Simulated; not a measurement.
**Al2O3 (R-3c): Al_i (8-fold void), q = 0**

Wanted: the geometry of Al_i (8-fold void) at charge 0 in Al2O3 (R-3c), and the states that it brings. We take a cell of 80 host atoms with 1 Al put in.

Calculated with an electronic-structure code; plane-wave PAW DFT, PBEsol; relaxation and single points of a defect supercell.

## Step 1: Set-up

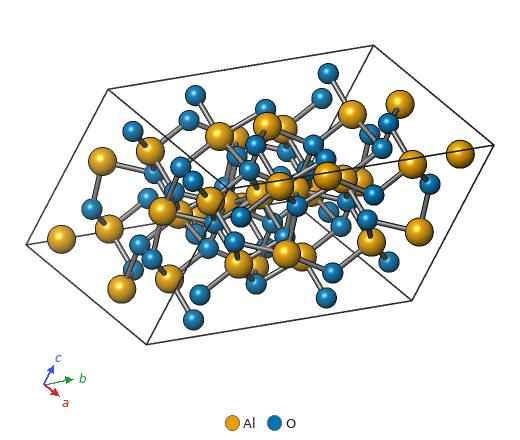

The cell as given, slightly off an axis (aluminium orange, oxygen blue). Bonds to atoms that aren't drawn are left out.

The cell holds 81 atoms: 33 Al and 48 O. Its edges and angles: a = 10.278 Å, b = 10.278 Å, c = 10.278 Å, α = 55.3°, β = 55.3°, γ = 55.3°. It derives from Al2O3 (space group R-3c). Nearest the centre at fractional (0.495, 0.496, 0.009): Al81 at 0.00 Å, Al63 at 1.93 Å, Al12 at 1.93 Å, O47 at 1.93 Å, O10 at 1.93 Å, O59 at 1.98 Å, O28 at 1.98 Å, O75 at 2.04 Å.

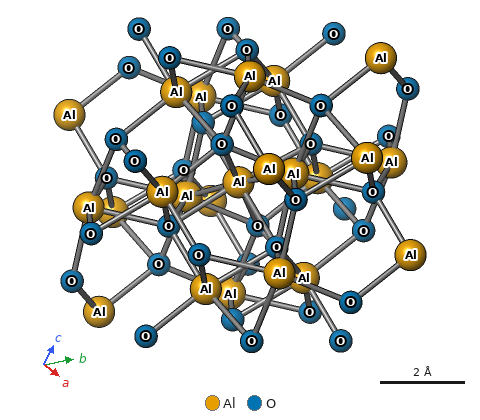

The atoms within 5 Å of the centre.

Coordinates:

```xyz
81
Lattice="4.7733 2.7559 8.6752 -4.7733 2.7559 8.6752 0.0000 -5.5117 8.6752" Properties=species:S:1:pos:R:3 pbc="T T T"
Al    0.0000    0.0000    8.4317
Al    0.0000    0.0000   11.0876
Al    0.0000    0.0000    1.9253
Al    0.0000    0.0000    4.5811
O     0.9268   -1.3779    5.4220
O     1.6567    0.1137    7.5908
O    -1.6567   -0.1137    5.4220
O     0.7299    1.4916    5.4220
O    -0.7299   -1.4916    7.5908
O    -0.9268    1.3779    7.5908
Al    0.0000   -2.7559   12.7694
Al    0.0000   -2.7559   15.4252
Al    0.0000   -2.7559    6.2629
Al    0.0000   -2.7559    8.9188
O     0.9268   -4.1338    9.7597
O     1.6567   -2.6422   11.9285
O    -1.6567   -2.8696    9.7597
O     0.7299   -1.2642    9.7597
O    -0.7299   -4.2475   11.9285
O    -0.9268   -1.3779   11.9285
Al   -2.3867    1.3779   12.7694
Al   -2.3867    1.3779   15.4252
Al   -2.3867    1.3779    6.2629
Al   -2.3867    1.3779    8.9188
O    -1.4598    0.0000    9.7597
O    -0.7299    1.4916   11.9285
O    -4.0434    1.2642    9.7597
O    -1.6567    2.8696    9.7597
O    -3.1166   -0.1137   11.9285
O    -3.3135    2.7559   11.9285
Al   -2.3867   -1.3779   17.1070
Al   -2.3867   -1.3779   19.7628
Al   -2.3867   -1.3779   10.6005
Al   -2.3867   -1.3779   13.2564
O    -1.4598   -2.7559   14.0973
O    -0.7299   -1.2642   16.2661
O    -4.0434   -1.4916   14.0973
O    -1.6567    0.1137   14.0973
O    -3.1166   -2.8696   16.2661
O    -3.3135    0.0000   16.2661
Al    2.3867    1.3779   12.7694
Al    2.3867    1.3779   15.4252
Al    2.3867    1.3779    6.2629
Al    2.3867    1.3779    8.9188
O     3.3135    0.0000    9.7597
O     4.0434    1.4916   11.9285
O     0.7299    1.2642    9.7597
O     3.1166    2.8696    9.7597
O     1.6567   -0.1137   11.9285
O     1.4598    2.7559   11.9285
Al    2.3867   -1.3779   17.1070
Al    2.3867   -1.3779   19.7628
Al    2.3867   -1.3779   10.6005
Al    2.3867   -1.3779   13.2564
O     3.3135   -2.7559   14.0973
O     4.0434   -1.2642   16.2661
O     0.7299   -1.4916   14.0973
O     3.1166    0.1137   14.0973
O     1.6567   -2.8696   16.2661
O     1.4598    0.0000   16.2661
Al    0.0000    2.7559   17.1070
Al    0.0000    2.7559   19.7628
Al    0.0000    2.7559   10.6005
Al    0.0000    2.7559   13.2564
O     0.9268    1.3779   14.0973
O     1.6567    2.8696   16.2661
O    -1.6567    2.6422   14.0973
O     0.7299    4.2475   14.0973
O    -0.7299    1.2642   16.2661
O    -0.9268    4.1338   16.2661
Al    0.0000    0.0000   21.4446
Al    0.0000    0.0000   24.1004
Al    0.0000    0.0000   14.9382
Al    0.0000    0.0000   17.5940
O     0.9268   -1.3779   18.4349
O     1.6567    0.1137   20.6037
O    -1.6567   -0.1137   18.4349
O     0.7299    1.4916   18.4349
O    -0.7299   -1.4916   20.6037
O    -0.9268    1.3779   20.6037
Al   -0.0052    2.6795    8.6753
```

Known beforehand: the electronic dielectric constant, (3.29, 3.29, 3.26), and the static one, (9.66, 9.66, 11.75), from a response run on this crystal (DFPT, PBEsol) at that run's own cell.

The cell's shortest repeat is 9.5 Å.

The total moment is held at 1 μB.

## Step 2: Relaxing the atoms, PBEsol

Each atom starts 0.05 Å or so off its site in a random direction. Forces are taken at one point at (¼, ¼, ¼). The electron count is odd, so at least one spin is unpaired; this run locks the moment at 1 μB.

Input file q0_M1.relax/input.yaml:

```yaml
crystal:
  lattice:
    - [2.38665266, 1.37793456, 4.33762254]
    - [-2.38665266, 1.37793456, 4.33762254]
    - [0.0, -2.75586912, 4.33762254]
  atoms:
    - { symbol: Al, position: [0.6479532, 0.6479532, 0.6479532] }
    - { symbol: Al, position: [0.8520468, 0.8520468, 0.8520468] }
    - { symbol: Al, position: [0.1479532, 0.1479532, 0.1479532] }
    - { symbol: Al, position: [0.3520468, 0.3520468, 0.3520468] }
    - { symbol: O, position: [0.44416831, 0.05583169, 0.75] }
    - { symbol: O, position: [0.94416831, 0.25, 0.55583169] }
    - { symbol: O, position: [0.05583169, 0.75, 0.44416831] }
    - { symbol: O, position: [0.75, 0.44416831, 0.05583169] }
    - { symbol: O, position: [0.25, 0.55583169, 0.94416831] }
    - { symbol: O, position: [0.55583169, 0.94416831, 0.25] }
  supercell: [2, 2, 2]
  defects:
    - { interstitial: { symbol: Al, position: [0.494839, 0.495925, 0.009237] } }
basis:
  ecutwfc: 420
  xc_grid: 2
hamiltonian:
  xc: pbesol
  pseudopotentials: { kind: paw, paw: { folder: soft_1 }, xc_functional: pbe }
kpoints:
  mp_grid: { grid: [1, 1, 1], shift: [0.25, 0.25, 0.25] }
magnetization:
  spin_polarized: true
  initial_magnetization: 1
  spin_locking: { lock_magnetization: hard }
scf:
  occupations: { method: fixed }
  max_iter: 100
output:
  forces: true
  charged_corrections: { epsilon: [3.29, 3.29, 3.26], static_epsilon: [9.66, 9.66, 11.75] }
relax:
  f_tol: 0.02
  max_steps: 80
  random_displacement: { amplitude: 0.05, seed: 5293 }
checkpoint:
  write: "../q0_M1.relax.run"
  compress: false
  write_wavefunctions: true
  write_every: 100000
```

Launch:

```console
> dft run input.yaml --threads 4 --pin off --max-ram 7536MiB --backend cpu --events-out ev --progress --plain --runs-dir out
```

Numbers of over 12 decimals in the logs are rounded to 6 here.

Log:

```text
[... repeated set-up lines and file paths are left out, and long positions are rounded to six places ...]
Engine: dft, aarch64-unknown-linux-gnu
Pseudopotentials: kind: paw
Pseudopotential: Al, paw, valence charge 3, recommended cutoff 420 eV (normal), soft_1/Al.paw
Pseudopotential: O, paw, valence charge 6, recommended cutoff 420 eV (normal), soft_1/O.paw
Functional definition: PBEsol
  exchange = pbesol_x
  correlation = pbesol_c
Crystal: 81 atoms, lattice volume = 684.717 Å³
Basis set: ecut = 420 eV, 13355 PW (Γ), exchange–correlation on 144×144×144 points (8 copies of the dense FFT grid, shifted against one another)
Bands: 275, of which v1, the nominal top of the filled ones, is band 194 counted from 1 (193 counted from 0)
Symmetry: 1 space group operations
k-points: 1
Non-local potential: Al, projectors of the file, l = 0: 2, l = 1: 2, l = 2: 1
Non-local potential: O, projectors of the file, l = 0: 2, l = 1: 2, l = 2: 1
PAW form: soft (Blöchl's): semilocal exchange-correlation on the pseudo side does not see the compensation charge
PAW frozen core: Al, regenerated for the run's functional, and the local potential with it (the file was generated under x = pbe(κ = 0.804, μ = 0.219515), c = pbe(β = 0.066725))
PAW frozen core: O, regenerated for the run's functional, and the local potential with it (the file was generated under x = pbe(κ = 0.804, μ = 0.219515), c = pbe(β = 0.066725))
PAW one-centre angular grid: Al, 110 points (default); XC on 64 Gauss nodes
PAW one-centre angular grid: O, 110 points (default); XC on 64 Gauss nodes
Initial density: superposition of atomic densities (chi_scale 0.1, normalization cell, long waves kept (reshape's long-wave potential 0.24 eV rms))
Starting moments: Σ|m| = 1 μB on 81 of 81 sites
Initial wavefunctions: pseudopotential atomic-orbital guess
Functional: x = pbesol(κ = 0.804, μ = 0.123457), c = pbesol(β = 0.046)
SCF iter   1: F=—  HF=-44362.551582 eV  |F-HF|=—  |Δ(HF+E_count)|=         —  Δρ=5.95e-2 (↑5.95e-2 ↓5.88e-2)  dr2=9.49e1  dr2_m=1.26e-1  M=1.000 μB ∫|m|=1.005 μB  β_m=0.30  ethr=3.10e-3  ⟨swp⟩=5.0  Hψ=1704  notcnv=0  defer=158
preconditioner: auto → Resta (q_TF=auto, 2.481 Å⁻¹)  ε∞=3.3  [insulator: Δε(μ)=0.776 eV  Ē_g=18.235 eV  n_scr=174 (ndim 8)  ℏωp=27.9 eV  f_vac=0.000  ε∞_Penn≈3.3]
spin=Collinear: Resta preconditioning applied to the charge; magnetization (m = ρ↑ − ρ↓) channel mixes plain (no charge-response kernel on spin).
SCF iter   2: F=—  HF=-44342.378147 eV  |F-HF|=—  |Δ(HF+E_count)|=    2.02e1  Δρ=2.90e-2 (↑2.90e-2 ↓2.88e-2)  dr2=2.38e1  dr2_m=3.58e-2  M=1.000 μB ∫|m|=1.007 μB  β_m=0.44  ethr=3.10e-3  ⟨swp⟩=3.0  Hψ=925  notcnv=0  defer=158
SCF iter   3: F=—  HF=-44335.998754 eV  |F-HF|=—  |Δ(HF+E_count)|=    6.38e0  Δρ=1.19e-2 (↑1.18e-2 ↓1.19e-2)  dr2=2.05e0  dr2_m=5.93e-3  M=1.000 μB ∫|m|=1.039 μB  β_m=0.68  ethr=3.10e-3  ⟨swp⟩=3.0  Hψ=788  notcnv=0  defer=157
SCF iter   4: F=—  HF=-44335.705294 eV  |F-HF|=—  |Δ(HF+E_count)|=   2.93e-1  Δρ=4.75e-3 (↑4.75e-3 ↓3.26e-3)  dr2=8.57e-1  dr2_m=9.34e-3  M=1.000 μB ∫|m|=1.058 μB  β_m=0.55  ethr=5.30e-4  ⟨swp⟩=3.5  Hψ=862  notcnv=0  defer=158
SCF iter   5: F=—  HF=-44335.577787 eV  |F-HF|=—  |Δ(HF+E_count)|=   1.28e-1  Δρ=1.35e-3 (↑1.35e-3 ↓8.64e-4)  dr2=3.18e-2  dr2_m=2.90e-3  M=1.000 μB ∫|m|=1.056 μB  β_m=0.62  ethr=2.21e-4  ⟨swp⟩=3.0  Hψ=548  notcnv=0  defer=159
SCF iter   6: F=—  HF=-44335.580699 eV  |F-HF|=—  |Δ(HF+E_count)|=   2.91e-3  Δρ=5.51e-4 (↑5.51e-4 ↓4.71e-4)  dr2=2.89e-3  dr2_m=8.77e-4  M=1.000 μB ∫|m|=1.049 μB  β_m=0.81  ethr=8.23e-6  ⟨swp⟩=3.5  Hψ=912  notcnv=0  defer=159
SCF iter   7: F=—  HF=-44335.584122 eV  |F-HF|=—  |Δ(HF+E_count)|=   3.42e-3  Δρ=3.34e-4 (↑3.34e-4 ↓1.75e-4)  dr2=1.53e-3  dr2_m=1.86e-4  M=1.000 μB ∫|m|=1.047 μB  β_m=0.77  ethr=7.48e-7  ⟨swp⟩=3.0  Hψ=794  notcnv=0  defer=159
SCF iter   8: F=—  HF=-44335.584212 eV  |F-HF|=—  |Δ(HF+E_count)|=   8.96e-5  Δρ=1.79e-4 (↑8.44e-5 ↓1.79e-4)  dr2=3.67e-4  dr2_m=4.39e-5  M=1.000 μB ∫|m|=1.046 μB  β_m=0.71  ethr=3.95e-7  ⟨swp⟩=2.5  Hψ=790  notcnv=0  defer=159
SCF iter   9: F=—  HF=-44335.584255 eV  |F-HF|=—  |Δ(HF+E_count)|=   4.34e-5  Δρ=9.55e-5 (↑9.55e-5 ↓4.67e-5)  dr2=3.82e-5  dr2_m=2.76e-5  M=1.000 μB ∫|m|=1.046 μB  β_m=0.86  ethr=9.49e-8  ⟨swp⟩=2.5  Hψ=786  notcnv=0  defer=159
SCF iter  10: F=—  HF=-44335.584320 eV  |F-HF|=—  |Δ(HF+E_count)|=   6.42e-5  Δρ=3.73e-5 (↑3.61e-5 ↓3.73e-5)  dr2=1.98e-5  dr2_m=1.95e-6  M=1.000 μB ∫|m|=1.046 μB  β_m=0.77  ethr=2.58e-9  ⟨swp⟩=5.0  Hψ=1676  notcnv=0
SCF iter  11: F=—  HF=-44335.584321 eV  |F-HF|=—  |Δ(HF+E_count)|=   1.34e-6  Δρ=1.21e-5 (↑1.21e-5 ↓1.04e-5)  dr2=1.95e-6  dr2_m=2.53e-7  M=1.000 μB ∫|m|=1.046 μB  β_m=0.76  ethr=2.58e-9  ⟨swp⟩=2.0  Hψ=1636  notcnv=0
SCF iter  12: F=—  HF=-44335.584321 eV  |F-HF|=—  |Δ(HF+E_count)|=   4.63e-7  Δρ=4.73e-6 (↑4.73e-6 ↓4.11e-6)  dr2=2.19e-7  dr2_m=7.14e-8  M=1.000 μB ∫|m|=1.046 μB  β_m=0.81  ethr=5.03e-10  ⟨swp⟩=3.0  Hψ=1236  notcnv=0
SCF iter  13: F=-44335.584322 eV  HF=-44335.584322 eV  |F-HF|=3.69e-8  |Δ(HF+E_count)|=   2.10e-7  Δρ=2.29e-6 (↑1.98e-6 ↓2.29e-6)  dr2=7.36e-8  dr2_m=5.95e-9  M=1.000 μB ∫|m|=1.046 μB  ethr=5.66e-11  ⟨swp⟩=3.0  Hψ=1092  notcnv=0
SCF 1 converged in 13 iterations: F = -44335.584322 eV  dr2 = 7.36e-8
  greatest PAW one-centre occupation: 0.878 electrons in one spin orbital (limit 2), on the O atom at site 9 (counted from 0), in its partial waves of l = 0
relax step   1: F+E_penalty+E_count = -44335.58432151 eV  Δ(F+E_penalty+E_count) = +0.000e0 eV  max|allowed force component| = 1.419e1 eV/Å  Δτ_max = 0.0000 Å  (13 SCF iters, dr2 threshold 1.00e-5 eV, accepted)
[... the SCF cycles and remarks between the steps are left out from here to the last step ...]
relax step   2: F+E_penalty+E_count = -44340.39734462 eV  Δ(F+E_penalty+E_count) = -4.813e0 eV  max|allowed force component| = 7.331e0 eV/Å  Δτ_max = 0.1605 Å  (6 SCF iters, dr2 threshold 1.00e-4 eV, accepted)
relax step   3: F+E_penalty+E_count = -44343.21629608 eV  Δ(F+E_penalty+E_count) = -2.819e0 eV  max|allowed force component| = 3.188e0 eV/Å  Δτ_max = 0.2000 Å  (7 SCF iters, dr2 threshold 1.00e-4 eV, accepted)
relax step   4: F+E_penalty+E_count = -44344.16003489 eV  Δ(F+E_penalty+E_count) = -9.437e-1 eV  max|allowed force component| = 7.871e-1 eV/Å  Δτ_max = 0.1941 Å  (6 SCF iters, dr2 threshold 1.00e-4 eV, accepted)
relax step   5: F+E_penalty+E_count = -44344.36863081 eV  Δ(F+E_penalty+E_count) = -2.086e-1 eV  max|allowed force component| = 5.319e-1 eV/Å  Δτ_max = 0.2000 Å  (6 SCF iters, dr2 threshold 3.87e-5 eV, accepted)
relax step   6: F+E_penalty+E_count = -44344.37773785 eV  Δ(F+E_penalty+E_count) = -9.107e-3 eV  max|allowed force component| = 6.220e-1 eV/Å  Δτ_max = 0.0747 Å  (6 SCF iters, dr2 threshold 1.77e-5 eV, accepted)
relax step   7: F+E_penalty+E_count = -44344.29732514 eV  Δ(F+E_penalty+E_count) = +8.041e-2 eV  max|allowed force component| = 5.167e-1 eV/Å  Δτ_max = 0.2000 Å  (5 SCF iters, dr2 threshold 1.00e-4 eV, rejected (line search))
relax step   8: F+E_penalty+E_count = -44344.43384893 eV  Δ(F+E_penalty+E_count) = -5.611e-2 eV  max|allowed force component| = 1.086e-1 eV/Å  Δτ_max = 0.0562 Å  (8 SCF iters, accepted)
relax step   9: F+E_penalty+E_count = -44344.43851613 eV  Δ(F+E_penalty+E_count) = -4.667e-3 eV  max|allowed force component| = 3.561e-2 eV/Å  Δτ_max = 0.0299 Å  (5 SCF iters, dr2 threshold 7.37e-7 eV, accepted)
relax step  10: F+E_penalty+E_count = -44344.43910132 eV  Δ(F+E_penalty+E_count) = -5.852e-4 eV  max|allowed force component| = 1.902e-2 eV/Å  Δτ_max = 0.0206 Å  (6 SCF iters, accepted)
relax step  11: F+E_penalty+E_count = -44344.43970091 eV  Δ(F+E_penalty+E_count) = -5.996e-4 eV  max|allowed force component| = 6.398e-2 eV/Å  Δτ_max = 0.0409 Å  (7 SCF iters, accepted)
relax step  12: F+E_penalty+E_count = -44344.44024153 eV  Δ(F+E_penalty+E_count) = -5.406e-4 eV  max|allowed force component| = 9.289e-2 eV/Å  Δτ_max = 0.0272 Å  (5 SCF iters, dr2 threshold 1.17e-6 eV, accepted)
relax step  13: F+E_penalty+E_count = -44344.44142864 eV  Δ(F+E_penalty+E_count) = -1.187e-3 eV  max|allowed force component| = 1.406e-1 eV/Å  Δτ_max = 0.0471 Å  (5 SCF iters, dr2 threshold 8.63e-6 eV, accepted)
relax step  14: F+E_penalty+E_count = -44344.44256470 eV  Δ(F+E_penalty+E_count) = -1.136e-3 eV  max|allowed force component| = 4.097e-2 eV/Å  Δτ_max = 0.0114 Å  (4 SCF iters, dr2 threshold 1.98e-5 eV, accepted)
relax step  15: F+E_penalty+E_count = -44344.43877890 eV  Δ(F+E_penalty+E_count) = +3.786e-3 eV  max|allowed force component| = 1.636e-1 eV/Å  Δτ_max = 0.0152 Å  (7 SCF iters, rejected (line search))
relax step  16: F+E_penalty+E_count = -44344.44297099 eV  Δ(F+E_penalty+E_count) = -4.063e-4 eV  max|allowed force component| = 3.412e-2 eV/Å  Δτ_max = 0.0074 Å  (7 SCF iters, accepted)
SCF iter   1: F=—  HF=-44344.445494 eV  |F-HF|=—  |Δ(HF+E_count)|=         —  Δρ=5.59e-4 (↑5.59e-4 ↓5.53e-4)  dr2=6.74e-3  dr2_m=2.98e-6  M=1.000 μB ∫|m|=1.028 μB  β_m=0.30  ethr=4.00e-5  ⟨swp⟩=5.0  Hψ=1078  notcnv=0  defer=159
SCF iter   2: F=—  HF=-44344.444366 eV  |F-HF|=—  |Δ(HF+E_count)|=   1.13e-3  Δρ=3.93e-4 (↑3.93e-4 ↓3.89e-4)  dr2=3.25e-3  dr2_m=1.56e-6  M=1.000 μB ∫|m|=1.028 μB  β_m=0.63  ethr=1.74e-6  ⟨swp⟩=1.0  Hψ=566  notcnv=0  defer=159
SCF iter   3: F=—  HF=-44344.443472 eV  |F-HF|=—  |Δ(HF+E_count)|=   8.94e-4  Δρ=9.39e-5 (↑9.34e-5 ↓9.39e-5)  dr2=1.74e-4  dr2_m=3.96e-8  M=1.000 μB ∫|m|=1.028 μB  β_m=0.59  ethr=8.40e-7  ⟨swp⟩=2.0  Hψ=700  notcnv=0  defer=158
SCF iter   4: F=—  HF=-44344.443447 eV  |F-HF|=—  |Δ(HF+E_count)|=   2.53e-5  Δρ=2.83e-5 (↑2.79e-5 ↓2.83e-5)  dr2=1.16e-5  dr2_m=6.93e-9  M=1.000 μB ∫|m|=1.028 μB  β_m=0.77  ethr=4.50e-8  ⟨swp⟩=2.0  Hψ=698  notcnv=0  defer=151
SCF iter   5: F=—  HF=-44344.443910 eV  |F-HF|=—  |Δ(HF+E_count)|=   4.63e-4  Δρ=7.23e-6 (↑7.23e-6 ↓7.19e-6)  dr2=1.04e-6  dr2_m=2.89e-10  M=1.000 μB ∫|m|=1.028 μB  β_m=0.69  ethr=3.01e-9  ⟨swp⟩=2.0  Hψ=770  notcnv=0  defer=149
SCF iter   6: F=-44344.443910 eV  HF=-44344.443910 eV  |F-HF|=3.07e-8  |Δ(HF+E_count)|=   1.92e-7  Δρ=2.43e-6 (↑2.43e-6 ↓2.43e-6)  dr2=9.18e-8  dr2_m=1.06e-10  M=1.000 μB ∫|m|=1.028 μB  ethr=2.58e-11  ⟨swp⟩=3.0  Hψ=1730  notcnv=0
SCF 17 converged in 6 iterations: F = -44344.443910 eV  dr2 = 9.18e-8
relax step  17: F+E_penalty+E_count = -44344.44390951 eV  Δ(F+E_penalty+E_count) = -9.385e-4 eV  max|allowed force component| = 8.756e-3 eV/Å  Δτ_max = 0.0342 Å  (6 SCF iters, accepted)
NSCF: frozen V_eff on 1 k-points
the band table was solved once a step of the walk had ended and its energy, with any forces and stress, was formed, with the checks that follow a solve (2775 applications of the Hamiltonian). They found nothing against the state; [...]
SCF converged after 6 iterations
Stability checked in part: among states of this total moment the steps that led to this state did not find it unstable. No probe was made; neither looks for a lower state of another moment (fixed_total_moment; see scf.lower_state_search)
Magnetization: 1.0000 μB (194.0000 up, 193.0000 down)
Absolute magnetization: 1.0282 μB (∫|ρ↑−ρ↓|, with the PAW one-centre terms)
Spin contamination: 0.0003 ħ² per cell (⟨S²⟩ above its minimum at these occupations)
Per-site moments (μB) at R_I (Å): [(0.00357672, 0.753042), (0.00343669, 0.766032), (0.00249768, 0.760293), [... 78 left out ...]
Free energy (F): -44344.443910 eV
Harris-Foulkes:  -44344.443910 eV  (|F-HF|=3.07e-8)
Internal energy: -44344.443910 eV  (E = F + TS)
E sigma→0 (E₀):  -44344.443910 eV
Fermi energy:    14.124245 (↑ 14.124245, ↓ 12.694589) eV
--- Per-component energies (eV) ---
  E_band       = 546.072496
  E_kinetic    = 9159.868992
  E_local      = -15700.522504  (includes V_loc(G=0)·N_el)
  E_nonlocal   = 2849.305825
  E_hartree    = 5968.048285
  E_xc         = -4732.586020
  E_vxc        = -5462.912384  (∫ρ·V_xc dr)
  E_paw        = -22641.507432  (= ΣΔE_a)
  E_vpaw       = -2235.802208  (= ΣTr[D̂ρ^β])
  E_aug_tail   = 0.037979  (compensation charges beyond the density's cutoff)
  E_ewald      = -19249.414444
  E_core_change = 2.325409  (= ΣΔE_core)
  E_smearing   = -0.000000  (= −TS)
  E_closure    = -0.000000  (closes the sum)
  Σ components = -44344.443910   (vs F -44344.443910, Δ=0.00e0)
--- Forces (eV/Å), atoms counted from 1 ---
  atom   1  Al     0.00040282    -0.00328363    -0.00212719
  atom   2  Al    -0.00142184    -0.00116752     0.00152843
  [... 7 atoms left out ...]
  atom  10  O     -0.00216607     0.00761289    -0.00214086
  [... 1 atom left out ...]
  atom  12  Al     0.00402714     0.00391706    -0.00812701
  [... 15 atoms left out ...]
  atom  28  O     -0.00608462     0.00305233     0.00534203
  [... 7 atoms left out ...]
  atom  36  O     -0.00535095     0.00580783    -0.00298724
  [... 10 atoms left out ...]
  atom  47  O     -0.00233440    -0.00307323    -0.00119273
  [... 11 atoms left out ...]
  atom  59  O     -0.00353774     0.00311086    -0.00001254
  [... 3 atoms left out ...]
  atom  63  Al     0.00063563    -0.00543708     0.00875548
  [... 11 atoms left out ...]
  atom  75  O      0.00201926    -0.00165075    -0.00018982
  [... 5 atoms left out ...]
  atom  81  Al     0.00159807    -0.00175491    -0.00263516
  max |Σ_I F_I| component: 6.58e-5 eV/Å
--- Band table (eV) ---
  k-point 0 ↑: bands = ["-11.4839", "-10.9523", "-10.6425", "-10.4715", [... 267 left out ...] "20.6992", "20.8157", "20.8274", "20.8890"]
  k-point 0 ↓: bands = ["-11.4672", "-10.9375", "-10.6261", "-10.4570", [... 267 left out ...] "20.7349", "20.8531", "20.8670", "20.9251"]
--- Relaxed structure (17 steps of the walk, 15 accepted, 0 SCFs on fresh bases) ---
  F+E_penalty+E_count = -44344.44390951 eV   max|allowed force component| = 8.756e-3 eV/Å
  atoms:
    - { symbol: Al, position: [0.325476, 0.311797, 0.333700] }
    - { symbol: Al, position: [0.426243, 0.421560, 0.426790] }
    [... 7 atoms left out ...]
    - { symbol: O, position: [0.297106, 0.469849, 0.116718] }
    [... 1 atom left out ...]
    - { symbol: Al, position: [0.414872, 0.415664, 0.915129] }
    [... 15 atoms left out ...]
    - { symbol: O, position: [0.337430, 0.753065, 0.025643] }
    [... 7 atoms left out ...]
    - { symbol: O, position: [0.468952, 0.617063, 0.797880] }
    [... 10 atoms left out ...]
    - { symbol: O, position: [0.525067, 0.338686, 0.252768] }
    [... 11 atoms left out ...]
    - { symbol: O, position: [0.616083, 0.298528, 0.969473] }
    [... 3 atoms left out ...]
    - { symbol: Al, position: [0.592261, 0.592009, 0.090923] }
    [... 11 atoms left out ...]
    - { symbol: O, position: [0.753107, 0.526643, 0.837596] }
    [... 5 atoms left out ...]
    - { symbol: Al, position: [0.506316, 0.508997, 0.008533] }
```

It took 4.4 min on 4 threads of Arm Neoverse V1, shared host; peak memory 2.2 GiB; 17 min of CPU time.

[end of part 1 of 2]

[Logs are printed without paths, hosts, clocks, repeated set-up lines and the standing remarks that a program may print on its own settings, such as how far it seeks lower states.]

[Hosts, paths, dates, database ids (printed as entryN), source tags and the programs' standing remarks are cut or masked in the printed files.]

[A defect's name tells the site on which it was built; relaxed atoms can leave that site.]

[For some hosts the program warned that the k-mesh of the response run may be too coarse for force constants and the static dielectric constant; such warnings are not shown here.]
